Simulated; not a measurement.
# TiBrO: crystal structure

TiBrO (space group Pmmn, No. 59), a = 3.310 Å, b = 3.983 Å and c = 7.678 Å. This is the relaxed structure, by LDA.

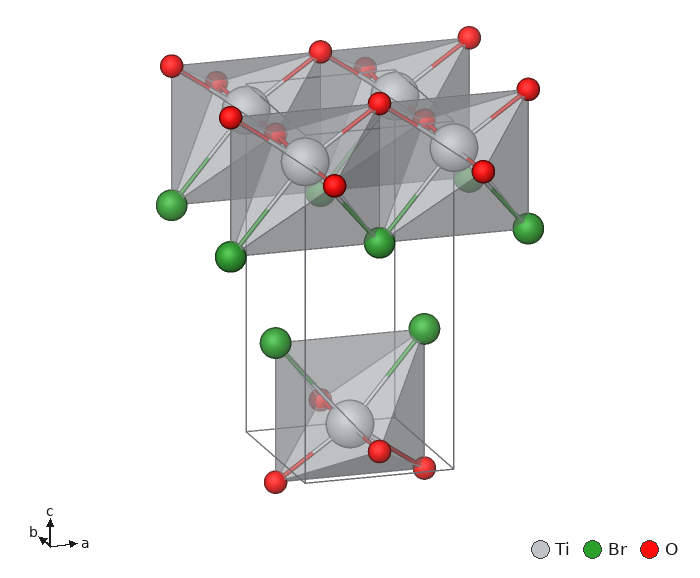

The Ti atoms sit inside the shaded polyhedra. The frame is the conventional cell. Atoms beyond the cell are drawn where they complete the neighbours of those inside.

Around each Ti lie four O and two Br, at the corners of a distorted octahedron, four at 1.99–2.00 Å and two at 2.55 Å. Each Br is bound to two Ti. Each O is bound to four Ti. The bonds drawn link the atoms into layers; none run from one layer to the next.

The conventional cell holds 2 formula units in 101.2 Å³, which makes a density of 4.72 g/cm³.

Run time: 4.6 min on 4 threads of Arm Neoverse V1, shared host (cell relaxation, LDA, TiBrO, 12 atoms, k-mesh 4×8×4, cutoff 420 eV).
